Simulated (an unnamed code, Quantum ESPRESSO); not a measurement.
# AgBr (F-43m): Raman and infrared activity, part 3 of 3

Wanted: vibrational spectra of AgBr (F-43m) from linear and non-linear response.

Quantum ESPRESSO 8.0 development, patched; DFT LDA, scalar-relativistic, plane waves, PseudoDojo norm-conserving pseudopotentials.

So far. Step 6 (Linear response at Γ): The acoustic modes at Γ come out as far as 0.9 cm⁻¹ from zero, where they should vanish, a small numerical error; the Born charges miss their sum rule by 0.051 e, too much: mesh or cutoff is short for the field response. Step 7 (Zone-centre analysis): The rule moves no optical mode by more than 0.1 cm⁻¹. The relaxed cell has a = 6.020 Å (conventional setting).

### Step 8. Sum rules set otherwise: a sum rule for molecules or wires on a crystal

This rule also removes rotations, which suits wires and not a crystal; it is tried to see the harm.

The input, dynmat.in:

```
&input
   fildyn = 'g.dyn'
   asr = 'one-dim'
   fileig = 'dynmat.eig'
   lperm = .true.
/
```

Started as:

```
$ dynmat.x -in dynmat.in > dynmat.out
```

What it wrote:

```text
[banner, memory and clock lines left out]
Program DYNMAT v.8.0dev

     Reading Dynamical Matrix from file g.dyn
     ...Force constants read
     ...epsilon and Z* read
     ...Raman cross sections read
asr rotation axis in 1D system=    3
     For the rotational sum rules    1 atoms are taken in another cell, next to their neighbours
     Acoustic Sum Rule: || Z*(ASR) - Z*(orig)|| =    6.273943E-02
     Acoustic Sum Rule: ||dyn(ASR) - dyn(orig)||=    1.164921E-01
     Message from routine dynmat:
     WARNING: the charges keep any dipole. Ignore the strengths of the modes set to zero; with q typed a rigid rotation may get a frequency
     A direction for q was not specified:TO-LO splitting will be absent

     Polarizability (A^3 units)
     multiply by 0.302960 for Clausius-Mossotti correction (not under assume_isolated = 'mt')
        29.957886   -0.000000   -0.000000
        -0.000000   29.957886   -0.000000
         0.000000   -0.000000   29.957886

     IR activities are in (D/A)^2/amu units
     Raman activities are in A^4/amu units
     multiply Raman by 0.008424 for Clausius-Mossotti correction (not under assume_isolated = 'mt')

# mode   [cm-1]    [THz]      IR          Raman   depol.fact
    1     -0.00   -0.0000    0.1631        29.9751    0.7500
    2      0.00    0.0000    0.0346         6.3477    0.7500
    3      0.00    0.0000    0.0000         0.0005    0.7500
    4      0.00    0.0000    0.8409       155.6998    0.7500
    5    129.48    3.8818    1.0386       192.0216    0.7500
    6    129.48    3.8818    1.0386       192.0216    0.7500

Electronic dielectric permittivity tensor (relative, adimensional)
         7.902304   -0.000000   -0.000000
        -0.000000    7.902304   -0.000000
         0.000000   -0.000000    7.902304

 ... with zone-center polar mode contributions
         9.113537   -1.211233    0.000000
        -1.211233    9.113537    0.000000
         0.000000    0.000000   10.324770
```

Hardware: 1 thread of Arm Neoverse V1, shared host.

The run ended normally, but on settings that are not sound.

The fault: a sum rule for molecules or wires on a crystal; 1 optical mode is projected out to zero frequency, as if it were a rotation, and the static dielectric tensor is spoilt.

For a crystal the rule has to be 'simple' or 'crystal'.

Zone-centre frequencies as printed; negative means imaginary. Modes:

| mode | frequency (cm⁻¹) |
| --- | --- |
| 1 | 0 |
| 2 | 0 |
| 3 | 0 |
| 4 | 0 |
| 5 | 129.5 |
| 6 | 129.5 |

### Step 9. The LO-TO splitting (1 0 0)

A longitudinal polar mode sets up a macroscopic field that stiffens it; the term hangs on the direction from which q goes to zero.

The input, dynmat.in:

```
&input
   fildyn = 'g.dyn'
   asr = 'simple'
   fileig = 'dynmat.eig'
   q(1) = 1.0
   q(2) = 0.0
   q(3) = 0.0
/
```

Started as:

```
$ dynmat.x -in dynmat.in > dynmat.out
```

What it wrote:

```text
[banner, memory and clock lines left out]
Program DYNMAT v.8.0dev

     Reading Dynamical Matrix from file g.dyn
     ...Force constants read
     ...epsilon and Z* read
     ...Raman cross sections read

     Polarizability (A^3 units)
     multiply by 0.302960 for Clausius-Mossotti correction (not under assume_isolated = 'mt')
        29.957886   -0.000000   -0.000000
        -0.000000   29.957886   -0.000000
         0.000000   -0.000000   29.957886

     IR activities are in (D/A)^2/amu units
     Raman activities are in A^4/amu units
     multiply Raman by 0.008424 for Clausius-Mossotti correction (not under assume_isolated = 'mt')

# mode   [cm-1]    [THz]      IR          Raman   depol.fact
    1     -0.00   -0.0000    0.0000         0.0005    0.7500
    2     -0.00   -0.0000    0.0000         0.0005    0.7500
    3      0.00    0.0000    0.0000         0.0005    0.7500
    4    129.48    3.8817    1.0386       192.0216    0.7500
    5    129.48    3.8817    1.0386       192.0216    0.7500
    6    148.00    4.4369    1.0386       192.0216    0.7500
```

Read from the output:

| Property | Result |
| --- | --- |
| highest mode moved by the LO-TO term | 148 cm⁻¹ |

Zone-centre frequencies as printed; negative means imaginary. Modes:

| mode | frequency (cm⁻¹) |
| --- | --- |
| 1 | 0 |
| 2 | 0 |
| 3 | 0 |
| 4 | 129.5 |
| 5 | 129.5 |
| 6 | 148 |

The field moves one mode, from 130 to 148 cm⁻¹; the others stay.

### Step 10. A second program

A second program on the same cell, potentials, cutoff and meshes tests the implementation of the phonon response, not its convergence. Its field response is summed in its own way. Its k mesh is centred on Γ.

This step: DFT LDA, scalar-relativistic, plane waves, PseudoDojo norm-conserving pseudopotentials (unnamed code).

The input, input.yaml:

```yaml
crystal:
  lattice:
    - [-3.009994143, 0.0, 3.009994143]
    - [0.0, 3.009994143, 3.009994143]
    - [-3.009994143, 3.009994143, 0.0]
  atoms:
    - { symbol: Ag, position: [0.0, 0.0, 0.0] }
    - { symbol: Br, position: [0.75, 0.75, 0.75] }
kpoints:
  mp_grid: { grid: [6, 6, 6] }
hamiltonian:
  xc: lda
  pseudopotentials: { kind: nc, accuracy: standard }
scf:
  occupations: { method: fixed }
output:
  eigenvalues: true
basis:
  ecutwfc: 1061.244
phonons:
  method: dfpt
  dielectric: true
  rigid_motions: translations
  raman: true
```

Started as:

```
$ dft run input.yaml --threads 4 --pin off --max-ram 8192MiB --backend cpu --events-out ev --progress --plain --runs-dir out
```

What it wrote:

```text
Warning: basis.ecutwfc = 1061.244 eV is below the records' recommended 1170.089609 eV, and the density's cutoff is lower with it unless basis.ecutrho_ratio is high enough to keep the records' density cutoff: compare with a run at a higher cutoff
Engine: dft, aarch64-unknown-linux-gnu
Pseudopotentials: kind: nc
Pseudopotential: Ag, nc, valence charge 19, recommended cutoff 1170.089609 eV (normal), Ag.nc.paw (PseudoDojo's, or run here from an input of PseudoDojo's; its table is named by hamiltonian.pseudopotentials.accuracy)
Pseudopotential: Br, nc, valence charge 7, recommended cutoff 598.650497 eV (normal), Br.nc.paw (PseudoDojo's, or run here from an input of PseudoDojo's; its table is named by hamiltonian.pseudopotentials.accuracy)
Functional definition: SPW92
  exchange = slater_x
  correlation = pw_c
Crystal: 2 atoms, lattice volume = 54.541 Å³
Basis set: ecut = 1061.244 eV, 4279 PW (Γ), exchange–correlation on 96×96×96 points (8 copies of the dense FFT grid, shifted against one another)
Bands: 17, of which v1, the nominal top of the filled ones, is band 13 counted from 1 (12 counted from 0)
Symmetry: 24 space group operations
k-points: 46 of 216 (irreducible under 4 space group operations, time reversal used)
Non-local potential: Ag, projectors of the file, l = 0: 2, l = 1: 2, l = 2: 2
Non-local potential: Br, projectors of the file, l = 0: 2, l = 1: 2, l = 2: 2
Initial density: superposition of atomic densities (chi_scale 0.1, normalization cell, long waves kept (reshape's long-wave potential 0.00 eV rms))
Initial wavefunctions: pseudopotential atomic-orbital guess
Functional: x = slater, c = lda
SCF iter   1: F=—  HF=-4647.690480 eV  |F-HF|=—  |Δ(HF+E_count)|=         —  Δρ=4.37e-2  dr2=1.25e0  ethr=3.10e-3  ⟨swp⟩=5.9  Hψ=3602  notcnv=0  defer=83
preconditioner: auto → none  [insulator: Δε(μ)=0.791 eV  Ē_g=11.063 eV  n_scr=14 (ndim 8)  ℏωp=21.3 eV  f_vac=0.124  ε∞_Penn≈4.7]
SCF iter   2: F=—  HF=-4647.377126 eV  |F-HF|=—  |Δ(HF+E_count)|=   3.13e-1  Δρ=2.56e-2  dr2=3.20e-1  ethr=3.10e-3  ⟨swp⟩=3.5  Hψ=1975  notcnv=0  defer=90
SCF iter   3: F=—  HF=-4647.283971 eV  |F-HF|=—  |Δ(HF+E_count)|=   9.32e-2  Δρ=4.33e-3  dr2=5.45e-3  ethr=1.23e-3  ⟨swp⟩=2.8  Hψ=1535  notcnv=0  defer=92
SCF iter   4: F=—  HF=-4647.282700 eV  |F-HF|=—  |Δ(HF+E_count)|=   1.27e-3  Δρ=1.33e-3  dr2=3.33e-4  ethr=2.10e-5  ⟨swp⟩=2.0  Hψ=1403  notcnv=0  defer=90
SCF iter   5: F=—  HF=-4647.282649 eV  |F-HF|=—  |Δ(HF+E_count)|=   5.16e-5  Δρ=2.27e-4  dr2=1.23e-5  ethr=1.28e-6  ⟨swp⟩=2.3  Hψ=1390  notcnv=0  defer=90
SCF iter   6: F=—  HF=-4647.282648 eV  |F-HF|=—  |Δ(HF+E_count)|=   5.47e-7  Δρ=4.90e-5  dr2=1.05e-6  ethr=4.73e-8  ⟨swp⟩=2.0  Hψ=1147  notcnv=0  defer=39
SCF iter   7: F=—  HF=-4647.282512 eV  |F-HF|=—  |Δ(HF+E_count)|=   1.36e-4  Δρ=8.11e-6  dr2=3.06e-8  ethr=4.05e-9  ⟨swp⟩=2.0  Hψ=1260  notcnv=0
SCF iter   8: F=-4647.282512 eV  HF=-4647.282512 eV  |F-HF|=1.82e-11  |Δ(HF+E_count)|=   9.47e-9  Δρ=3.63e-7  dr2=4.58e-11  ethr=1.00e-12  ⟨swp⟩=9.3  Hψ=6377  notcnv=0
SCF 1 converged in 8 iterations: F = -4647.282512 eV  dr2 = 4.58e-11
NSCF: frozen V_eff on 3 k-points
DFPT response loops at Γ: preconditioner auto → none (the input reference at scf.mixing.eps_inf says where Resta's filter doesn't serve); β = 0.50; Broyden in place of MSR1
── the response to a field inside a basis, on 8×8×8 k-points: an SCF that follows is theirs, and a resumed run solves both again ──
Bands: 14, of which v1, the nominal top of the filled ones, is band 13 counted from 1 (12 counted from 0)
k-points: 60
Initial density: handed on by an earlier stage of this run
Initial wavefunctions: pseudopotential atomic-orbital guess (no wavefunctions were taken with the density)
Eigensolver: Dense (60 Hₖ)
SCF iter   1: F=—  HF=-4647.281753 eV  |F-HF|=—  |Δ(HF+E_count)|=         —  Δρ=2.32e-4  dr2=6.06e-6  ethr=1.00e-1
preconditioner: auto → none  [insulator: Δε(μ)=0.696 eV  Ē_g=8.087 eV  n_scr=14 (ndim 8)  ℏωp=21.3 eV  f_vac=0.149  ε∞_Penn≈8.0]
SCF iter   2: F=—  HF=-4647.281751 eV  |F-HF|=—  |Δ(HF+E_count)|=   1.19e-6  Δρ=1.07e-4  dr2=7.16e-7  ethr=2.33e-8
SCF iter   3: F=—  HF=-4647.281752 eV  |F-HF|=—  |Δ(HF+E_count)|=   2.19e-8  Δρ=3.44e-5  dr2=1.38e-7  ethr=2.75e-9
SCF iter   4: F=—  HF=-4647.281752 eV  |F-HF|=—  |Δ(HF+E_count)|=   1.11e-8  Δρ=1.05e-5  dr2=2.10e-8  ethr=5.31e-10
SCF iter   5: F=—  HF=-4647.281752 eV  |F-HF|=—  |Δ(HF+E_count)|=   3.75e-9  Δρ=3.04e-6  dr2=5.35e-10  ethr=8.08e-11
SCF iter   6: F=-4647.281752 eV  HF=-4647.281752 eV  |F-HF|=1.82e-12  |Δ(HF+E_count)|=  1.41e-10  Δρ=2.46e-7  dr2=3.10e-12  ethr=2.06e-12
SCF 1 converged in 6 iterations: F = -4647.281752 eV  dr2 = 3.10e-12
DFPT response loops at Γ: mixed as the last ones told, above
DFPT response loops at Γ: mixed as the last ones told, above
WARN: field response: ε∞ stands inside a basis, on 8×8×8 points; the force constants stand on the 6×6×6 k-mesh, whose period is 11.25 times the interband length at k = (0.0000, 0.0000, 0.0000), direct gap 0.671 eV, under 14: take them and everything formed from them as unconverged, and compare with a denser kpoints.mp_grid
SCF converged after 8 iterations
Free energy (F): -4647.282512 eV
Harris-Foulkes:  -4647.282512 eV  (|F-HF|=1.82e-11)
Internal energy: -4647.282512 eV  (E = F + TS)
E sigma→0 (E₀):  -4647.282512 eV
Fermi energy:    6.183348 eV
--- Per-component energies (eV) ---
  E_band       = -419.914042
  E_kinetic    = 1565.658628
  E_local      = -4523.190262  (includes V_loc(G=0)·N_el)
  E_nonlocal   = -2.292513
  E_hartree    = 1583.648366
  E_xc         = -767.778008
  E_vxc        = -627.386412  (∫ρ·V_xc dr)
  E_ewald      = -2503.328723
  E_smearing   = -0.000000  (= −TS)
  E_closure    = -0.000000  (closes the sum)
  Σ components = -4647.282512   (vs F -4647.282512, Δ=0.00e0)
--- Band table (eV; the first three rows and the last of 46) ---
  k-point 0: bands = [... 9 lower, 3.3022, 6.1833, 6.1833, 6.1833, 6.8542, 13.1424, 13.1424, 13.1424]
  k-point 1: bands = [... 9 lower, 3.2950, 5.1988, 6.0014, 6.0014, 7.8990, 12.5648, 13.4248, 13.4248]
  k-point 2: bands = [... 9 lower, 3.3217, 4.0371, 5.6244, 5.6244, 8.9139, 12.5106, 13.6536, 13.6536]
  k-point 45: bands = [... 9 lower, 3.4577, 3.7908, 4.3443, 4.3443, 10.0283, 10.9917, 14.6281, 16.6766]
--- Phonons (Γ-DFPT): 2 representative perturbations + reference, on 46 of 216 k-points (Σ response iterations 6) ---
  k mesh reduced under 4 symmetry operations, with k and −k counted as one. Each operation leaves every solved perturbation unchanged. A smaller set is not considered because the run solves the response to a homogeneous field
  ASR residual: 2.719e-4 → 0.000e0 eV/Å²; symmetrization residual: 4.574e-7 eV/Å²
  ASR residual per site (eV/Å²): 2.42e-5 2.72e-4
  Γ frequencies (cm⁻¹): 0.00 0.00 0.00 129.50 129.50 129.50
  ε∞ (high-frequency dielectric tensor):
        5.520896    -0.000000     0.000000
       -0.000000     5.520896     0.000000
        0.000000     0.000000     5.520896
  ε⁰ (static dielectric tensor: ions relaxed, cell fixed):
        7.435758    -0.000000     0.000000
       -0.000000     7.435758     0.000000
        0.000000     0.000000     7.435758
  ε⁰ − ε∞ (ionic part):
        1.914862    -0.000000     0.000000
       -0.000000     1.914862     0.000000
        0.000000     0.000000     1.914862
  softest optical mode at Γ: 129.50 cm⁻¹; the repairs (sum rule, projections) moved no ω² at Γ by more than (0.97 cm⁻¹)²
  Born effective charges Z* (e; rows j = field, columns β = displacement):
    site 0:
         1.27819   -0.00000    0.00000
        -0.00000    1.27819   -0.00000
         0.00000   -0.00000    1.27819
    site 1:
        -1.27819    0.00000   -0.00000
         0.00000   -1.27819    0.00000
        -0.00000    0.00000   -1.27819
  Z* charge neutrality: 1.268e-3 e pre-enforcement
  solved inside a basis spanned on kpoints, on 8×8×8 k-points transformed towards the longest dipole: ε∞ is read to err by 1.5e-2, Z* by 2.1e-2 e (field_mesh: kpoints solves on kpoints); Z* is corrected for what the basis lacks
  Raman tensors (in the event stream and the table raman_tensors.tsv): an entry may err by 1.2e-2 Å², one of the second-order susceptibility by 1.0e-1 pm/V (basis, points and sum rule); their sum over the sites missed zero by 1.981e-4 Å² ahead of its enforcement
  optical modes at Γ without the LO–TO term, one row a degenerate level:
      ω (cm⁻¹)  modes    IR ((D/Å)²/amu)  static Raman (Å⁴/amu)  depolarisation
        129.50      3             2.4635               252.3389           0.750
  optical modes at Γ + LO–TO along q̂ = [1.0000, 0.0000, 0.0000]:
      ω (cm⁻¹)  modes    IR ((D/Å)²/amu)  static Raman (Å⁴/amu)  depolarisation
        129.50      2             1.6423               168.2259           0.750
        150.29      1             0.8212               208.8418           0.750
  optical modes at Γ + LO–TO along q̂ = [0.0000, 1.0000, 0.0000]:
      ω (cm⁻¹)  modes    IR ((D/Å)²/amu)  static Raman (Å⁴/amu)  depolarisation
        129.50      2             1.6423               168.2259           0.750
        150.29      1             0.8212               208.8418           0.750
  optical modes at Γ + LO–TO along q̂ = [0.0000, 0.0000, 1.0000]:
      ω (cm⁻¹)  modes    IR ((D/Å)²/amu)  static Raman (Å⁴/amu)  depolarisation
        129.50      2             1.6423               168.2259           0.750
        150.29      1             0.8212               208.8418           0.750
```

Wall time 2 min (4 threads); peak memory 1.3 GiB; 7.7 min of CPU time.

Numbers from this step:

```yaml
sum_rule_residual_before_enforcement: 2.72e-4 eV/Å²
miss_of_the_charge_sum_rule: 0.001268 e
estimated_error_of_the_dielectric_tensor: 0.01468
estimated_error_of_the_born_charges: 0.02086 e
mean_high_frequency_dielectric_constant: 5.521
largest_born_charge_in_size_third_of_the_trace: 1.278 e
mean_static_dielectric_constant: 7.436
highest_mode_moved_by_the_lo_to_term: 150.3 cm⁻¹
```

Transverse modes. Lines of the infrared spectrum (strongest = 100):

| position (cm⁻¹) | label | IR intensity ((D/Å)²/amu), degenerate modes summed, relative |
| --- | --- | --- |
| 130 | T2 | 100 |

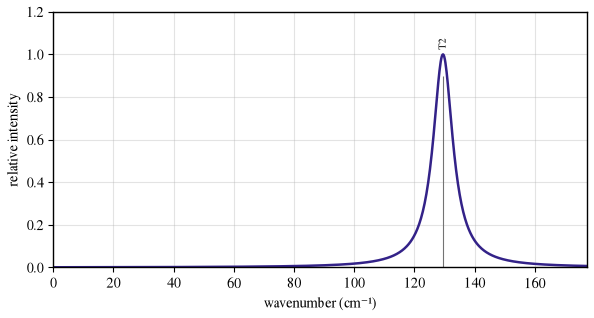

The infrared spectrum, broadened with Lorentzians of width 8 cm⁻¹; bars mark the lines.

Activity x (w_L - w)^4 (n + 1)/w, 532 nm, 300 K. Raman lines, with heights relative to the strongest:

| position (cm⁻¹) | label | Stokes intensity, strongest 100 |
| --- | --- | --- |
| 130 | T2 | 100 |

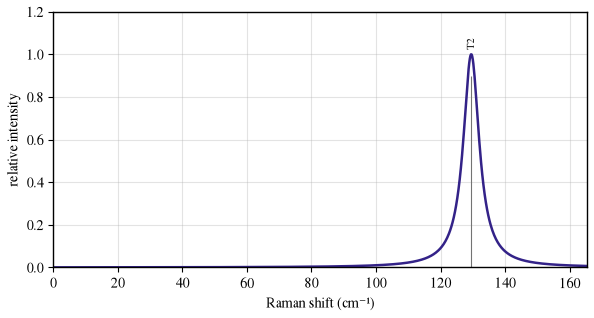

The Raman spectrum, broadened with Lorentzians of width 6 cm⁻¹; bars mark the lines.

The log warns that the force constants on this k mesh are to be taken as unconverged.

### Step 11. The two compared: QE PseudoDojo and the unnamed code, PseudoDojo

Worked out from the results:

- root-mean-square difference: 0.02 cm⁻¹
- largest difference: 0.02 cm⁻¹

Frequencies side by side, by row:

| q (reciprocal lattice) | mode | QE PseudoDojo (cm⁻¹) | unnamed code, PseudoDojo (cm⁻¹) |
| --- | --- | --- | --- |
| 0 0 0 | 1 | 0 | 0 |
| 0 0 0 | 2 | 0 | 0 |
| 0 0 0 | 3 | 0 | 0 |
| 0 0 0 | 4 | 129.5 | 129.5 |
| 0 0 0 | 5 | 129.5 | 129.5 |
| 0 0 0 | 6 | 129.5 | 129.5 |

The two runs side by side. Further quantities:

| quantity | QE PseudoDojo | unnamed code, PseudoDojo |
| --- | --- | --- |
| mean ε∞ | 7.902 | 5.521 |
| largest Born charge in size (e; the first before, the second after the charge sum rule) | 1.463 | 1.278 |
| summed IR intensity ((D/Å)²/amu) | 3.116 | 2.463 |
| summed Raman activity (Å⁴/amu) | 576.1 | 252.3 |

At the zone centre the largest difference (acoustic modes at Γ apart) is 0.02 % of the highest mode; the summed Raman activity differs by 128 %.

### Step 12. Summary of results

| Item | Value |
| --- | --- |
| space group after relaxation | F-43m |
| volume per atom | 27.3 Å³ |
| gap on the k-mesh | 0.671 eV |
| highest optical zone-centre mode (no LO-TO term) | 129.5 cm⁻¹ |
| highest mode moved by the LO-TO term (probably not converged in the k mesh) | 148 cm⁻¹ |
| mean high-frequency dielectric constant (probably not converged in the k mesh) | 7.90 |
| largest Born charge in size (third of the trace) (probably not converged in the k mesh) | 1.46 e |
| mean static dielectric constant (probably not converged in the k mesh) | 10.3 |
| imaginary optical modes at the zone centre (no q mesh in this session) | none |
| largest difference from the unnamed code, PseudoDojo | 0.02 cm⁻¹ |

**Reading.** The largest Raman activity of AgBr (F-43m) lies at 129 cm⁻¹ and the strongest infrared line at 129 cm⁻¹ (transverse modes). At the LDA level the optical modes of AgBr (F-43m) at the zone centre (no LO-TO term) lie at 129 cm⁻¹. Along the directions run, the highest mode that the macroscopic field moves lies at 148 cm⁻¹. Lattice motion raises the mean dielectric constant from 7.902 to 10.32. The Born charges miss their sum rule by 0.051 e, a sign that the k mesh or the cutoff is short for the field response. The Raman intensities rest on static tensors of the transverse modes; green light lies near or above this gap, where resonance changes them. ε∞, the Born charges and what follows from them are probably not converged in the k mesh. The Lyddane-Sachs-Teller relation holds: (ωLO/ωTO)² is 1.31 and ε₀/ε∞ is 1.31. QE PseudoDojo and the unnamed code, PseudoDojo agree to 0.02 cm⁻¹ (0.02 % of the highest mode compared) on all solved modes but the acoustic ones at Γ, without the LO-TO term. The highest LO mode, which hangs on the field response, is 148 against 150 cm⁻¹. The mean ε∞ is 7.902 against 5.521: the first is summed on the ground state's k mesh, while the unnamed code refines the mesh of its field response. These are harmonic frequencies at zero temperature: anharmonic shifts and linewidths and thermal expansion are left out. The relaxation ran at 78 Ry, under the 86 Ry recommended for these files; the stress of so short a basis can leave the cell about one per cent too small. The unnamed code warns that the cutoff lies 9 % under the one recommended for these files; agreement at one cutoff is not convergence. The unnamed code's log warns that force constants on this k mesh are to be taken as unconverged, an error that the frequencies of both programs share. The build is a development version in which the Raman tensors of release 7.5 are mended; dynmat.x leaves out the electro-optic term of LO lines. The structure comes from a database and need not be the phase that is stable at ambient conditions.

[Host names and launcher messages were left out of these logs when they were recorded.]

[Logs are printed without paths, hosts, clocks, repeated set-up lines and the standing remarks that a program may print on its own settings, such as how far it seeks lower states.]

[Hosts, paths, dates, database ids (printed as entryN), source tags and the programs' standing remarks are cut or masked in the printed files.]
